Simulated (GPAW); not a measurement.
# Local fields in the dielectric function of CdF2 (Fm-3m), part 2 of 2

What do local fields and a kernel do to the response of CdF2 (Fm-3m)?

GPAW 26.7.0; PBE and many-body steps on it, plane waves.

So far. Step 4 (ALDA response): The static value is 2.69. Step 5 (RPA response, local-field cutoff (10×10×10 mesh, 52 …): The static value is 2.73.

## Step 7: RPA response, scissors (10×10×10 mesh, 52 bands, screening to 50 eV, broadening 0.2 eV)

Level of this step: linear response, RPA, on PBE, plane waves, PAW (GPAW).

run.py

```python
import json
import numpy as np
from gpaw.mpi import world
from gpaw.response.df import DielectricFunction

df = DielectricFunction('full.gpw',
    ecut=50,
    nbands=52,
    eta=0.2,
    frequencies={'type': 'nonlinear', 'domega0': 0.05, 'omega2': 10.0},
    intraband=False,
    eshift=1.0,
    txt='df.txt')
res = {'optical': {}, 'eels': []}
for d in 'x':
    y0, y = df.get_dielectric_function(direction=d, xc='RPA', filename=None)
    res['optical'][d] = [y0.real, y0.imag, y.real, y.imag]
res['w'] = df.get_frequencies()
for q_c in []:
    res['eels'].append(df.get_eels_spectrum(q_c=q_c, xc='RPA', filename=None))

if world.rank == 0:
    with open('result.json', 'w') as f:
        json.dump(res, f, default=lambda x: x.tolist())
```

Run with:

```console
$ mpirun -n 4 gpaw python run.py
```

Numbers of over 12 decimals in the logs are rounded to 6 here.

The program printed:

```text
Using integrator: PointIntegrator
NonLinearFrequencyDescriptor(from 0.000 to 79.160 eV, 371 points)
Nonperiodic BCs:  [False False False]
Using integrator: PointIntegrator
NonLinearFrequencyDescriptor(from 0.000 to 79.160 eV, 371 points)
Nonperiodic BCs:  [False False False]

Calculating chi0 body with:
    Ground state adapter containing:
    Number of spins: 1
    Number of kpoints: 1000
    Number of irreducible kpoints: 47
    Number of completely occupied states: 13
    Number of partially occupied states: 13
    Occupied states memory: 2.7421875 M / cpu

[...]
Ground state adapter containing:
    Number of spins: 1
    Number of kpoints: 1000
    Number of irreducible kpoints: 47
    Number of completely occupied states: 13
    Number of partially occupied states: 13
    Occupied states memory: 2.7421875 M / cpu

    Linear response parametrization:
    Number of frequency points: 371
    Planewave cutoff: 50.0
    Number of bands: 52
    Number of planewaves: 27
    Broadening (eta): 0.2
Integrating chi0 head and wings.

Symmetries of q_c:
    Direct symmetries (Uq -> q): 48
    Indirect symmetries (TUq -> q): 0
In total 48 allowed symmetries.

  [... matrices ...]
47 groups of equivalent kpoints. 95.3% reduction.

Integral kind: spectral function wings
```

Run time: 7.5 s. Hardware: 4 MPI ranks of Arm Neoverse V1, shared host; peak memory 1.1 GiB.

This step gave:

| Quantity | Value |
| --- | --- |
| ε at zero frequency | 2.507 |
| the same without local fields | 2.578 |

The static value is 2.51.

The ε₂ has structure finer than the step of the table below, so its rows give means over 2 eV, whole bins alone (the curve runs from 0 to 39.8 eV). Peaks (eV: height): xx, no local fields 11.4: 2.42, 13.4: 2.16, 14.8: 2.63, 21.8: 1.20; xx, local fields 7.4: 1.35, 11.4: 2.41, 13.4: 2.00, 14.8: 2.34, 21.8: 1.03.

RPA, broadening 0.2 eV. Table of ε₂ by photon energy; means over each step:

```tsv
photon energy (eV)	xx, no local fields	xx, local fields
2	0.0144	0.0142
4	0.0940	0.0936
6	0.931	0.932
8	1.24	1.25
10	1.34	1.33
12	1.73	1.69
14	2.13	1.89
16	1.74	1.55
18	1.03	0.842
20	0.821	0.779
22	1.06	0.921
24	0.934	0.838
26	0.823	0.769
28	0.750	0.713
30	0.460	0.451
32	0.352	0.337
34	0.388	0.359
36	0.551	0.486
38	0.376	0.353
```

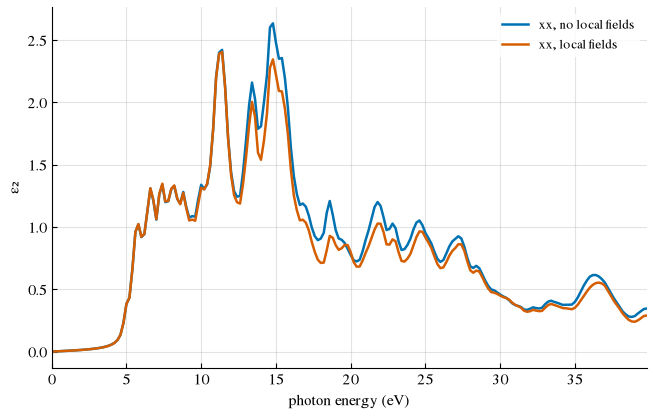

ε₂, plotted against photon energy.

## Step 8: RPA response, no empty band (10×10×10 mesh, 13 bands, screening to 30 eV, broadening 0.2 eV)

Changes to run.py since step 7:

```diff
@@ -6,4 +6,4 @@
 df = DielectricFunction('full.gpw',
-    ecut=50,
-    nbands=52,
+    ecut=30,
+    nbands=13,
     eta=0.2,
@@ -11,3 +11,2 @@
     intraband=False,
-    eshift=1.0,
     txt='df.txt')
```

Run with:

```console
$ mpirun -n 4 gpaw python run.py
```

The program printed:

```text
Using integrator: PointIntegrator
NonLinearFrequencyDescriptor(from 0.000 to 20.892 eV, 225 points)
Nonperiodic BCs:  [False False False]
Using integrator: PointIntegrator
NonLinearFrequencyDescriptor(from 0.000 to 20.892 eV, 225 points)
Nonperiodic BCs:  [False False False]

Calculating chi0 body with:
    Ground state adapter containing:
    Number of spins: 1
    Number of kpoints: 1000
    Number of irreducible kpoints: 47
    Number of completely occupied states: 13
    Number of partially occupied states: 13
    Occupied states memory: 2.7421875 M / cpu

[...]
Ground state adapter containing:
    Number of spins: 1
    Number of kpoints: 1000
    Number of irreducible kpoints: 47
    Number of completely occupied states: 13
    Number of partially occupied states: 13
    Occupied states memory: 2.7421875 M / cpu

    Linear response parametrization:
    Number of frequency points: 225
    Planewave cutoff: 30.0
    Number of bands: 13
    Number of planewaves: 15
    Broadening (eta): 0.2
Integrating chi0 head and wings.

Symmetries of q_c:
    Direct symmetries (Uq -> q): 48
    Indirect symmetries (TUq -> q): 0
In total 48 allowed symmetries.

  [... matrices ...]
47 groups of equivalent kpoints. 95.3% reduction.

Integral kind: spectral function wings
```

Run time: 4.1 s. Hardware: 4 MPI ranks; peak memory 0.6 GiB.

This step gave:

```
ε at zero frequency           : 1
the same without local fields : 1
```

The run ended normally, though the input holds a fault or crude settings.

The fault put into this input: no empty band.

## Step 9: The runs together

Times are wall times on 4 MPI ranks of Arm Neoverse V1, shared host, good to a factor of about two.

```tsv
run	ε(0)	without local fields	time
RPA response	2.65	2.73	40 s
ALDA response	2.69	2.73	12 s
RPA response, local-field cutoff (10×10×10 mesh, 52 bands, screening to 15 eV, broadening 0.2 eV)	2.73	2.73	11 s
RPA response, fewer bands (10×10×10 mesh, 15 bands, screening to 50 eV, broadening 0.2 eV)	1.98	1.99	4.4 s
RPA response, scissors (10×10×10 mesh, 52 bands, screening to 50 eV, broadening 0.2 eV)	2.51	2.58	7.5 s
```

## Step 10: Results

```yaml
rpa_response: ε(0) 2.65
alda_response: ε(0) 2.69
rpa_response_local_field_cutoff_10x10x10_mesh_52_bands_screening_to_15_ev_broadening_0p2_ev: ε(0) 2.73
rpa_response_fewer_bands_10x10x10_mesh_15_bands_screening_to_50_ev_broadening_0p2_ev: ε(0) 1.98
rpa_response_scissors_10x10x10_mesh_52_bands_screening_to_50_ev_broadening_0p2_ev: ε(0) 2.51
```

In the optical limit the electronic ε(0) is 2.65, against 2.73 without local fields. ALDA response: ε(0) = 2.69. RPA response, local-field cutoff (10×10×10 mesh, 52 bands, screening to 15 eV, broadening 0.2 eV): ε(0) = 2.73. RPA response, fewer bands (10×10×10 mesh, 15 bands, screening to 50 eV, broadening 0.2 eV): ε(0) = 1.98. RPA response, scissors (10×10×10 mesh, 52 bands, screening to 50 eV, broadening 0.2 eV): ε(0) = 2.51. ε(0) converges slowly with a Γ-centred mesh, and this one is not shown settled. Unless a shift is named, the levels are those of the density functional, and only a kernel with a long-range part can bind an exciton.

[Paths, hosts, dates, memory and timing lines, banners, echoed tables and standing remarks are left out of the program output.]

[Logs are printed without paths, hosts, clocks, repeated set-up lines and the standing remarks that a program may print on its own settings, such as how far it seeks lower states.]

[Runs of the session that timed out or met a known fault of the program may be left out.]

[Hosts, paths, dates, database ids (printed as entryN), source tags and the programs' standing remarks are cut or masked in the printed files.]
